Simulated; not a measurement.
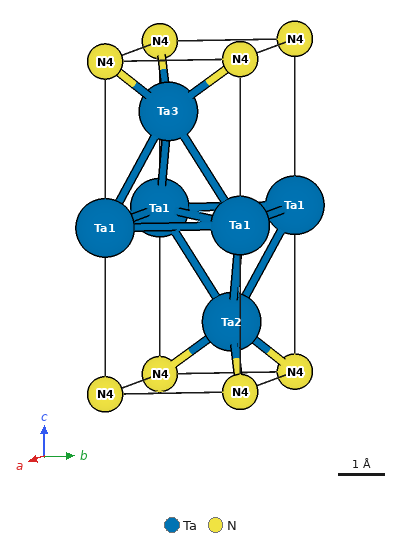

*The structure as given in the input (ball-and-stick view of the cell of the calculation, seen slightly off an axis; atoms are numbered from 1 in the order of the input). An atom can appear more than once, as a periodic image.*

**Run report: Ta3N, single-point calculation**

System: Ta3N (P-3m1, 4 atoms in the cell).
Method: DFT, PBEsol, plane waves, PAW, no spin polarisation.

The structure derives from a Materials Project entry. Figures and captions count atoms from 1; the log counts them from 0 in places.

**Input file**
```yaml
crystal:
  lattice:
    - [3.0005045844, 0.0, 0.0]
    - [-1.5002522922, 2.5985131942, 0.0]
    - [0.0, 0.0, 7.4499251172]
  atoms:
    - { symbol: Ta, position: [0.0, 0.0, 0.5] }
    - { symbol: Ta, position: [0.3333333333, 0.6666666667, 0.1725859884] }
    - { symbol: Ta, position: [0.6666666667, 0.3333333333, 0.8274140116] }
    - { symbol: "N", position: [0.0, 0.0, 0.0] }
basis:
  ecutwfc: 420
kpoints:
  mp_grid: { grid: [18, 18, 9] }
hamiltonian:
  xc: pbesol
scf:
  occupations: { method: gaussian, width: 0.15 }
  lower_state_search: standard
output:
  forces: true
  eigenvalues: true
  stress: true
```

Run as:
```bash
dft run input.yaml --threads 2 --pin off --max-ram 5120MiB --backend cpu --events-out ev --progress --plain --runs-dir out
```

**The program's output**
```
Engine: dft, x86_64-unknown-linux-gnu
Pseudopotentials: kind: paw
Pseudopotential: Ta, paw, valence charge 13, recommended cutoff 420 eV (normal), Ta.paw
Pseudopotential: N, paw, valence charge 5, recommended cutoff 420 eV (normal), N.paw
Functional definition: PBEsol
  exchange = pbesol_x
  correlation = pbesol_c
Crystal: 4 atoms, lattice volume = 58.086 Å³
Basis set: ecut = 420 eV, 1093 PW (Γ), exchange–correlation on 48×48×100 points (8 copies of the dense FFT grid, shifted against one another)
Bands: 27, of which v1, the nominal top of the filled ones, is band 22 counted from 1 (21 counted from 0)
Symmetry: 12 space group operations
Space group: P-3m1 (ITA 164), of the structure as read, at distance tolerance 3.9e-5 Å
k-points: 293 of 2916
Non-local potential: Ta, projectors of the file, l = 0: 3, l = 1: 2, l = 2: 2, l = 3: 1
Non-local potential: N, projectors of the file, l = 0: 2, l = 1: 2, l = 2: 1
PAW form: soft (Blöchl's): semilocal exchange-correlation on the pseudo side does not see the compensation charge
PAW frozen core: Ta, regenerated for the run's functional, and the local potential with it (the file was generated under x = pbe(κ = 0.804, μ = 0.2195149727645171), c = pbe(β = 0.06672455060314922))
PAW frozen core: N, regenerated for the run's functional, and the local potential with it (the file was generated under x = pbe(κ = 0.804, μ = 0.2195149727645171), c = pbe(β = 0.06672455060314922))
PAW one-centre angular grid: Ta, 590 points (default); XC on 64 Gauss nodes
PAW one-centre angular grid: N, 110 points (default); XC on 64 Gauss nodes
Initial density: superposition of atomic densities (neutral atoms: chi_scale 0, normalization atom), corrected by the library's trained network
Initial wavefunctions: pseudopotential atomic-orbital guess
Functional: x = pbesol(κ = 0.804, μ = 0.12345679012345678), c = pbesol(β = 0.046)
SCF iter   1: F=—  HF=-29800.192366 eV  |F-HF|=—  |Δ(HF+E_count)|=         —  Δρ=9.95e-3  dr2=7.58e-2  ethr=1.77e-3  ⟨swp⟩=5.0  Hψ=32610  notcnv=0
preconditioner: auto → Kerker (q_TF=auto, 2.605 Å⁻¹)  [metal: Δε(μ)=0.008 eV  Ē_g=7.017 eV  σ=0.150 eV  W_gap=0.03  n_scr=24 (ndim 8)  ℏωp=21.8 eV  f_vac=0.000  D(μ)=3.13/eV (n_scr^D=36)]
SCF iter   2: F=—  HF=-29800.181676 eV  |F-HF|=—  |Δ(HF+E_count)|=   1.07e-2  Δρ=4.35e-3  dr2=8.73e-3  ethr=1.72e-4  ⟨swp⟩=1.1  Hψ=10272  notcnv=0
SCF iter   3: F=—  HF=-29800.179986 eV  |F-HF|=—  |Δ(HF+E_count)|=   1.69e-3  Δρ=2.05e-3  dr2=2.08e-3  ethr=1.98e-5  ⟨swp⟩=1.0  Hψ=7896  notcnv=0
SCF iter   4: F=—  HF=-29800.179387 eV  |F-HF|=—  |Δ(HF+E_count)|=   5.99e-4  Δρ=4.34e-4  dr2=1.49e-4  ethr=4.73e-6  ⟨swp⟩=2.0  Hψ=10133  notcnv=0
SCF iter   5: F=—  HF=-29800.179357 eV  |F-HF|=—  |Δ(HF+E_count)|=   3.01e-5  Δρ=1.48e-4  dr2=1.18e-5  ethr=3.38e-7  ⟨swp⟩=2.0  Hψ=10219  notcnv=0
SCF iter   6: F=—  HF=-29800.179348 eV  |F-HF|=—  |Δ(HF+E_count)|=   9.50e-6  Δρ=2.92e-5  dr2=1.83e-6  ethr=2.68e-8  ⟨swp⟩=2.0  Hψ=9758  notcnv=0
SCF iter   7: F=-29800.179347 eV  HF=-29800.179347 eV  |F-HF|=2.57e-8  |Δ(HF+E_count)|=   1.81e-7  Δρ=4.43e-6  dr2=3.21e-8  ethr=2.27e-10  ⟨swp⟩=4.2  Hψ=30926  notcnv=0
SCF 1 converged in 7 iterations: F = -29800.179347 eV  dr2 = 3.21e-8
  greatest PAW one-centre occupation: 1.000 electrons in one spin orbital (limit 2), on the Ta atom at site 2 (counted from 0), in its partial waves of l = 0
```

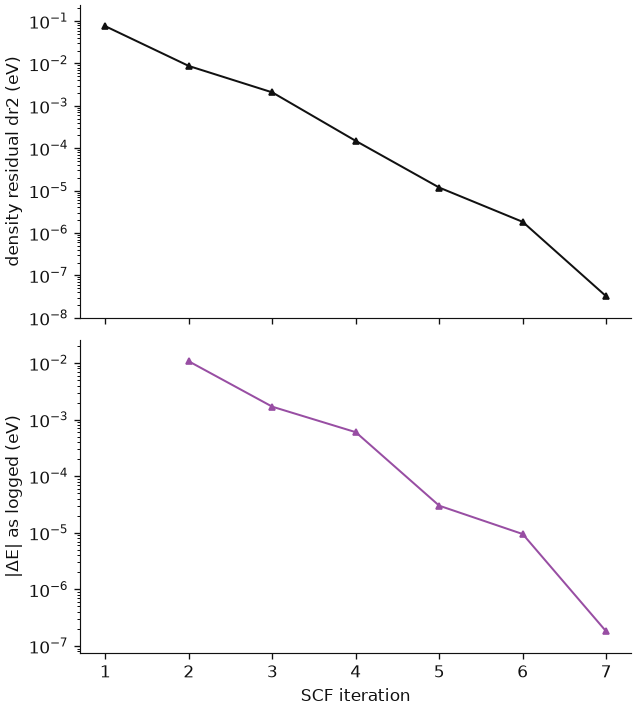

*Convergence of the self-consistent field: density residual dr2 and size of the energy change against the SCF iteration.*

The residual falls at every step.

```
SCF converged after 7 iterations
Free energy (F): -29800.179347 eV
Harris-Foulkes:  -29800.179347 eV  (|F-HF|=2.57e-8)
Internal energy: -29800.143020 eV  (E = F + TS)
E sigma→0 (E₀):  -29800.161184 eV
Entropy (-TS):   -0.036328 eV (-9.082 meV/atom)
Fermi energy:    19.349293 eV
--- Per-component energies (eV) ---
  E_band       = -278.462865
  E_kinetic    = 1232.329203
  E_local      = -1859.262790  (includes V_loc(G=0)·N_el)
  E_nonlocal   = 96.581397
  E_hartree    = 653.150198
  E_xc         = -711.930283
  E_vxc        = -689.330496  (∫ρ·V_xc dr)
  E_paw        = -24940.316291  (= ΣΔE_a)
  E_vpaw       = -365.078375  (= ΣTr[D̂ρ^β])
  E_aug_tail   = 0.000534  (compensation charges beyond the density's cutoff)
  E_ewald      = -4271.364026
  E_core_change = 0.669038  (= ΣΔE_core)
  E_smearing   = -0.036328  (= −TS)
  E_closure    = 0.000000  (closes the sum)
  Σ components = -29800.179347   (vs F -29800.179347, Δ=0.00e0)
--- Forces (eV/Å), atoms counted from 1 ---
  atom   1  Ta     0.00000000     0.00000000     0.00000000
  atom   2  Ta     0.00000000     0.00000000     0.00232786
  atom   3  Ta     0.00000000    -0.00000000    -0.00232786
  atom   4  N     -0.00000000    -0.00000000     0.00000000
  max |Σ_I F_I| component: 3.70e-17 eV/Å
--- Stress (GPa, compression-positive) ---
       -0.046766       0.000000       0.000000
        0.000000      -0.046766       0.000000
        0.000000      -0.000000       0.115388
  P = ⅓ Tr σ = 0.0073 GPa (0.073 kbar)
--- Band table (eV; the first three rows and the last of 293) ---
  k-point 0: bands = ["-48.8121", "-48.7789", "-48.2216", "-15.7398", "-15.3923", "-15.0204", "-15.0204", "-14.9859", "-14.9859", "-14.5557", "-14.3563", "-14.3563", "2.1315", "10.6090", "12.5560", "13.6865", "13.6865", "15.7665", "17.9761", "18.8218", "18.8218", "18.9806", "19.6406", "19.6406", "20.3555", "21.3036", "21.3036"]
  k-point 1: bands = ["-48.8120", "-48.7790", "-48.2216", "-15.7545", "-15.3692", "-15.0207", "-15.0207", "-14.9855", "-14.9855", "-14.5643", "-14.3563", "-14.3563", "2.1340", "10.5709", "12.6162", "13.6857", "13.6857", "15.7583", "17.9547", "18.8427", "18.8427", "18.9027", "19.6679", "19.6679", "20.3959", "21.2184", "21.2184"]
  k-point 2: bands = ["-48.8116", "-48.7795", "-48.2216", "-15.7861", "-15.3151", "-15.0216", "-15.0216", "-14.9846", "-14.9846", "-14.5875", "-14.3564", "-14.3564", "2.1402", "10.4818", "12.7642", "13.6838", "13.6838", "15.7320", "17.9203", "18.7060", "18.8995", "18.8995", "19.7430", "19.7430", "20.4846", "21.0264", "21.0264"]
  k-point 292: bands = ["-48.7290", "-48.7290", "-48.1616", "-15.7381", "-15.6223", "-15.6223", "-15.5239", "-15.2643", "-15.2643", "-14.8323", "-14.8323", "-14.5847", "3.0842", "11.8782", "11.8782", "13.0258", "16.7757", "16.7757", "16.8817", "17.9219", "17.9358", "17.9358", "19.7569", "19.7569", "22.4468", "22.4468", "24.1472"]
```

**Results in brief**

```csv
quantity,value
outcome,converged
space group (tolerance 0.01 Å),P-3m1 (164)
electrons treated,44
free energy,−29800.1793 eV
Fermi energy,19.349 eV
gap on the k-point mesh,none (metallic)
pressure,0.01 GPa
largest force (length of the vector),0.002 eV/Å
hardware,"2 threads of Intel Xeon (Granite Rapids), 32 GiB of memory available, shared host"
wall time,7.6 s (CPU time 14 s)
peak memory,0.64 GiB
```

**Remarks**

Settings chosen away from the usual ones: kpoints.mp_grid.grid set to [18, 18, 9] (from [12, 12, 6]); scf.lower_state_search set to standard. Spin–orbit coupling is left out, which matters for Ta.
